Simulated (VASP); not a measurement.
**Core-hole spectrum of Ta2N**

Wanted: the near-edge structure of Ta2N. The cell has space group P-3m1, a computed entry that need not be the common form of this compound. The start is a computed cell from the Materials Project.

Main program and level: VASP 6.6.1; PBE; plane waves and PAW (N, Ta_pv, N), in the first sound run; inputs show where later runs differ.

### 1. The starting structure

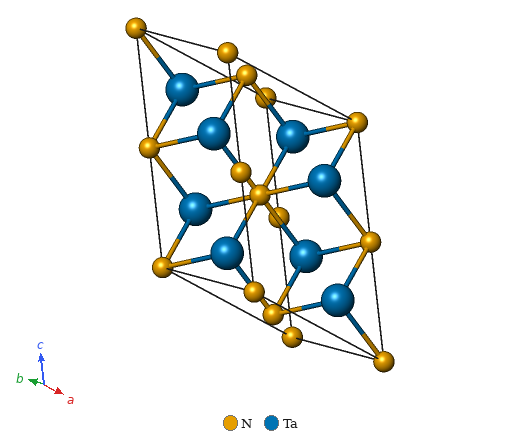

The starting structure, seen slightly off an axis (nitrogen orange, tantalum blue). Bonds to atoms that aren't drawn are left out. Some periodic images of atoms are drawn too.

### 2. Supercell without a hole

The cell without a hole gives, with ICORELEVEL = 1, the Kohn-Sham core levels of the initial state. It is a supercell, which puts a hole 5.8 Å from its nearest image.

File INCAR:

```
SYSTEM = Ta2N
PREC = Accurate
ENCUT = 400
EDIFF = 1E-05
NELM = 100
ISMEAR = 0
SIGMA = 0.05
LREAL = .FALSE.
ALGO = Normal
GGA = PE
NBANDS = 66
LASPH = .TRUE.
LWAVE = .FALSE.
LCHARG = .FALSE.
KPAR = 2
NCORE = 4
ICORELEVEL = 1
```

File POSCAR:

```
Ta2N
1.0
   -3.1128615060      0.0000000000     -4.8698410000
    3.1128615060      0.0000000000     -4.8698410000
    3.1128615060     -5.3916342852      0.0000000000
N Ta N
1 8 3
Direct
    0.5000000000      0.5000000000      0.5000000000
    0.2059778333      0.5393111666      0.1666666667
    0.7059778334      0.0393111667      0.1666666667
    0.2059778333      0.5393111666      0.6666666667
    0.7059778334      0.0393111667      0.6666666667
    0.7940221667      0.4606888333      0.3333333334
    0.2940221667      0.9606888334      0.3333333334
    0.7940221666      0.4606888334      0.8333333334
    0.2940221666      0.9606888334      0.8333333334
    0.0000000000      0.0000000000      0.5000000000
    0.5000000000      0.5000000000      0.0000000000
    0.0000000000      0.0000000000      0.0000000000
```

File KPOINTS:

```
Automatic mesh
0
Gamma
3 3 3
0 0 0
```

PAW data sets: N, Ta_pv and N (PBE family, release 64).

Command:

```console
mpirun -np 8 vasp_std
```

The log of the run:

```text
[banner, memory and clock lines left out]
running    8 mpi-ranks, on    1 nodes
 distrk:  each k-point on    4 cores,    2 groups
 distr:  one band on    4 cores,    1 groups

 POSCAR found type information on POSCAR N TaN
 POSCAR found :  3 types and      12 ions
 LDA part: xc-table for (Slater+PW92), standard interpolation
 POSCAR, INCAR and KPOINTS ok, starting setup
 FFT: planning ... GRIDC
 FFT: planning ... GRID_SOFT
 FFT: planning ... GRID
 WAVECAR not read
 entering main loop
       N       E                     dE             d eps       ncg     rms          rms(c)
DAV:   1     0.101965753499E+04    0.10197E+04   -0.51009E+04  1320   0.143E+03
DAV:   2    -0.767683559112E+02   -0.10964E+04   -0.10652E+04  1466   0.460E+02
DAV:   3    -0.148506639612E+03   -0.71738E+02   -0.70018E+02  1652   0.108E+02
DAV:   4    -0.150550646222E+03   -0.20440E+01   -0.20038E+01  1608   0.169E+01
DAV:   5    -0.150610653614E+03   -0.60007E-01   -0.59605E-01  1656   0.232E+00    0.527E+01
DAV:   6    -0.138909901151E+03    0.11701E+02   -0.70912E+01  1630   0.295E+01    0.253E+01
DAV:   7    -0.137758150855E+03    0.11518E+01   -0.63262E+00  1536   0.977E+00    0.126E+01
DAV:   8    -0.137618367616E+03    0.13978E+00   -0.13046E+00  1528   0.466E+00    0.123E+00
DAV:   9    -0.137577160190E+03    0.41207E-01   -0.39646E-01  1632   0.210E+00    0.629E-01
DAV:  10    -0.137573084634E+03    0.40756E-02   -0.69863E-02  1624   0.938E-01    0.179E-01
DAV:  11    -0.137572365814E+03    0.71882E-03   -0.40802E-03  1600   0.241E-01    0.493E-02
DAV:  12    -0.137572403323E+03   -0.37509E-04   -0.69257E-04  1560   0.813E-02    0.261E-02
DAV:  13    -0.137572391077E+03    0.12246E-04   -0.94964E-05  1328   0.336E-02    0.680E-03
DAV:  14    -0.137572389632E+03    0.14447E-05   -0.53349E-06   944   0.129E-02
   1 F= -.13757239E+03 E0= -.13757067E+03  d E =-.344568E-02
```

Wall time 9.6 s (8 MPI ranks of AMD EPYC 9R45, shared host); peak memory 1.1 GiB.

Lines that name or quote the potential files are left out of all logs, and their timing lines are given in words.

From OUTCAR (step 2):

```text
ion  position               nearest neighbor table
   1  0.500  0.500  0.500-   5 2.18   6 2.18   2 2.18   8 2.18   7 2.18   4 2.18
   2  0.206  0.539  0.167-   1 2.18  12 2.18  11 2.18   7 2.99   8 2.99   6 2.99   9 3.06   6 3.06
                             7 3.06   5 3.11   4 3.11   4 3.11   5 3.11   3 3.11   3 3.11
   3  0.706  0.039  0.167-  10 2.18  11 2.18  12 2.18   7 2.99   9 2.99   6 2.99   8 3.06   6 3.06
                             7 3.06   5 3.11   4 3.11   5 3.11   4 3.11   2 3.11   2 3.11
   4  0.206  0.539  0.667-  11 2.18  10 2.18   1 2.18   9 2.99   6 2.99   8 2.99   8 3.06   7 3.06
                             9 3.06   3 3.11   2 3.11   2 3.11   3 3.11   5 3.11   5 3.11
   5  0.706  0.039  0.667-  12 2.18   1 2.18  10 2.18   7 2.99   8 2.99   9 2.99   9 3.06   6 3.06
                             8 3.06   3 3.11   2 3.11   3 3.11   2 3.11   4 3.11   4 3.11
   6  0.794  0.461  0.333-  10 2.18   1 2.18  11 2.18   4 2.99   2 2.99   3 2.99   5 3.06   3 3.06
                             2 3.06   8 3.11   9 3.11   7 3.11   9 3.11   8 3.11   7 3.11
   7  0.294  0.961  0.333-  10 2.18   1 2.18  12 2.18   2 2.99   5 2.99   3 2.99   3 3.06   4 3.06
                             2 3.06   6 3.11   9 3.11   8 3.11   8 3.11   9 3.11   6 3.11
   8  0.794  0.461  0.833-  11 2.18   1 2.18  12 2.18   2 2.99   4 2.99   5 2.99   3 3.06   5 3.06
                             4 3.06   6 3.11   7 3.11   9 3.11   9 3.11   7 3.11   6 3.11
   9  0.294  0.961  0.833-  12 2.18  10 2.18  11 2.18   4 2.99   3 2.99   5 2.99   5 3.06   2 3.06
                             4 3.06   6 3.11   7 3.11   8 3.11   8 3.11   7 3.11   6 3.11
  10  0.000  0.000  0.500-   3 2.18   5 2.18   6 2.18   7 2.18   9 2.18   4 2.18
  11  0.500  0.500  0.000-   8 2.18   3 2.18   4 2.18   6 2.18   9 2.18   2 2.18
  12  0.000  0.000  0.000-   9 2.18   5 2.18   3 2.18   8 2.18   2 2.18   7 2.18

  LATTYP: Found a face centered orthorhombic cell.
 ALAT       =     6.2257230120
 B/A-ratio  =     1.5644258476
 C/A-ratio  =     1.7320508075

 Subroutine GETGRP returns: Found  4 space group operations
 (whereof  2 operations were pure point group operations)

The static configuration has the point symmetry S_2 .
 The point group associated with its full space group is C_2h.

 Found     10 irreducible k-points:

   k-points           NKPTS =     10   k-points in BZ     NKDIM =     10   number of bands    NBANDS=     66

   dimension x,y,z NGX =    40 NGY =   40 NGZ =   42
   dimension x,y,z NGXF=    80 NGYF=   80 NGZF=   84

   ENCUT  =  400.0 eV  29.40 Ry    5.42 a.u.   9.43  9.43 10.15*2*pi/ulx,y,z

   NELECT =     108.0000    total number of electrons

 k-points in reciprocal lattice and weights: Automatic mesh
   0.00000000  0.00000000  0.00000000       0.037
   0.33333333 -0.00000000 -0.00000000       0.148
  -0.00000000  0.33333333  0.00000000       0.148
   0.33333333  0.33333333  0.00000000       0.074
  -0.33333333  0.33333333  0.00000000       0.148
   0.00000000  0.00000000  0.33333333       0.074
   0.33333333 -0.00000000  0.33333333       0.148
   0.33333333  0.33333333  0.33333333       0.074
   0.33333333  0.33333333 -0.33333333       0.074
  -0.33333333  0.33333333  0.33333333       0.074

 the core state eigenenergies are
   1-  1s   -371.2579
   2-  1s -67331.2448  2s -11557.0085  2p -10124.1852  3s  -2638.5474  3p  -2212.5896
       3d  -1716.3226  4s   -528.6159  4p   -388.9343  4d   -210.3266  4f    -12.9673
       5s    -61.1790
   3-  1s -67331.2448  2s -11557.0084  2p -10124.1851  3s  -2638.5473  3p  -2212.5895
       3d  -1716.3226  4s   -528.6158  4p   -388.9342  4d   -210.3265  4f    -12.9672
       5s    -61.1790
   4-  1s -67331.2448  2s -11557.0085  2p -10124.1852  3s  -2638.5474  3p  -2212.5896
       3d  -1716.3226  4s   -528.6159  4p   -388.9343  4d   -210.3266  4f    -12.9673
       5s    -61.1790
   5-  1s -67331.2448  2s -11557.0085  2p -10124.1852  3s  -2638.5474  3p  -2212.5896
       3d  -1716.3226  4s   -528.6159  4p   -388.9343  4d   -210.3266  4f    -12.9673
       5s    -61.1790
   6-  1s -67331.2448  2s -11557.0085  2p -10124.1852  3s  -2638.5474  3p  -2212.5896
       3d  -1716.3226  4s   -528.6159  4p   -388.9343  4d   -210.3266  4f    -12.9673
       5s    -61.1790
   7-  1s -67331.2448  2s -11557.0085  2p -10124.1852  3s  -2638.5474  3p  -2212.5896
       3d  -1716.3226  4s   -528.6159  4p   -388.9343  4d   -210.3266  4f    -12.9673
       5s    -61.1790
   8-  1s -67331.2448  2s -11557.0085  2p -10124.1852  3s  -2638.5474  3p  -2212.5896
       3d  -1716.3226  4s   -528.6159  4p   -388.9343  4d   -210.3266  4f    -12.9673
       5s    -61.1790
   9-  1s -67331.2448  2s -11557.0084  2p -10124.1851  3s  -2638.5473  3p  -2212.5895
       3d  -1716.3226  4s   -528.6158  4p   -388.9342  4d   -210.3265  4f    -12.9672
       5s    -61.1790
  10-  1s   -371.2579
  11-  1s   -371.2579
  12-  1s   -371.2579

 E-fermi :   7.4651

 k-point     1 :       0.0000    0.0000    0.0000
  band No.  band energies     occupation
    ...
     51       6.8122      2.00000
     52       7.2023      2.00000
     53       7.2023      2.00000
     54       7.2387      2.00000
     55       7.2402      2.00000
     56       7.7368      0.00000
     57       7.7440      0.00000
     58       7.7525      0.00000
     59       8.1824      0.00000
     60       8.1824      0.00000
    ...

 k-point     2 :       0.3333   -0.0000   -0.0000
  band No.  band energies     occupation
    ...
     50       5.6008      2.00000
     51       5.9204      2.00000
     52       6.2944      2.00000
     53       6.7516      2.00000
     54       7.4886      0.50563
     55       7.7431      0.00000
     56       8.1728      0.00000
     57       8.5192      0.00000
     58       8.5889      0.00000
     59       8.7937      0.00000
    ...

 k-point     3 :      -0.0000    0.3333    0.0000
  band No.  band energies     occupation
    ...
     50       5.5033      2.00000
     51       5.6806      2.00000
     52       6.3836      2.00000
     53       6.9758      2.00000
     54       7.3624      1.99632
     55       7.6389      0.00000
     56       7.7804      0.00000
     57       7.8473      0.00000
     58       7.8635      0.00000
     59       7.9514      0.00000
    ...

  Total       -2.8485614     -4.6084987     -0.9282860      0.0000000      0.5617828      0.0000000
  in kB      -27.9197269    -45.1694755     -9.0984497      0.0000000      5.5062254      0.0000000
  external PRESSURE =     -27.3958840 kB  Pullay stress =       0.0000000 kB

  energy-cutoff  :      400.00
  volume of cell :      163.47
      direct lattice vectors                 reciprocal lattice vectors
    -3.112861506  0.000000000 -4.869841000    -0.160623914 -0.092736260 -0.102672757
     3.112861506  0.000000000 -4.869841000     0.160623914  0.092736260 -0.102672757
     3.112861506 -5.391634285  0.000000000     0.000000000 -0.185472520  0.000000000

 POSITION                                       TOTAL-FORCE (eV/Angst)
 -----------------------------------------------------------------------------------
      1.55643     -2.69582     -4.86984        -0.000000      0.000000      0.000000
      1.55643     -0.89861     -3.62944        -0.000000      0.319236      0.051370
     -1.55643     -0.89861     -3.62944        -0.000000      0.319278      0.051417
      3.11286     -3.59442     -3.62944        -0.000041      0.319115      0.051426
      0.00000     -3.59442     -3.62944         0.000041      0.319115      0.051426
     -0.00000     -1.79721     -6.11024         0.000041     -0.319115     -0.051426
      3.11286     -1.79721     -6.11024        -0.000041     -0.319115     -0.051426
      1.55643     -4.49303     -6.11024         0.000000     -0.319236     -0.051370
      4.66929     -4.49303     -6.11024         0.000000     -0.319278     -0.051417
      1.55643     -2.69582      0.00000        -0.000000      0.000000      0.000000
      0.00000      0.00000     -4.86984        -0.000000      0.000000      0.000000
      0.00000      0.00000      0.00000        -0.000000      0.000000      0.000000
 -----------------------------------------------------------------------------------
    total drift:                               -0.000000      0.000000      0.000000

  FREE ENERGIE OF THE ION-ELECTRON SYSTEM (eV)
  ---------------------------------------------------
  free  energy   TOTEN  =      -137.5723896319 eV

  energy  without entropy=     -137.5689439503  energy(sigma->0) =     -137.57066679

[... 3 further parts left out ...]
```

The k-mesh is coarse for a metal. These are scalar-relativistic Kohn-Sham levels of the ground state, with no core hole, so they are not binding energies.

Numbers from this step:

```
free energy (TOTEN)     : -137.5724 eV
energy at zero smearing : -137.5707 eV
Fermi energy            : 7.465 eV
pressure                : -2.740 GPa
```

The two shallowest core shells, for the first atom of each element alone. Core levels, by row:

| atom | shell | level below the Fermi level (eV) |
| --- | --- | --- |
| N1 | 1s | 378.7 |
| Ta2 | 5s | 68.64 |
| Ta2 | 4f | 20.43 |

(Continued in part 2 of 3.)

[Lines on the potential files, build, host, timing and source positions are cut from VASP's logs without a mark.]

[Logs are printed without paths, hosts, clocks, repeated set-up lines and the standing remarks that a program may print on its own settings, such as how far it seeks lower states.]

[Hosts, paths, dates, database ids (printed as entryN), source tags and the programs' standing remarks are cut or masked in the printed files.]
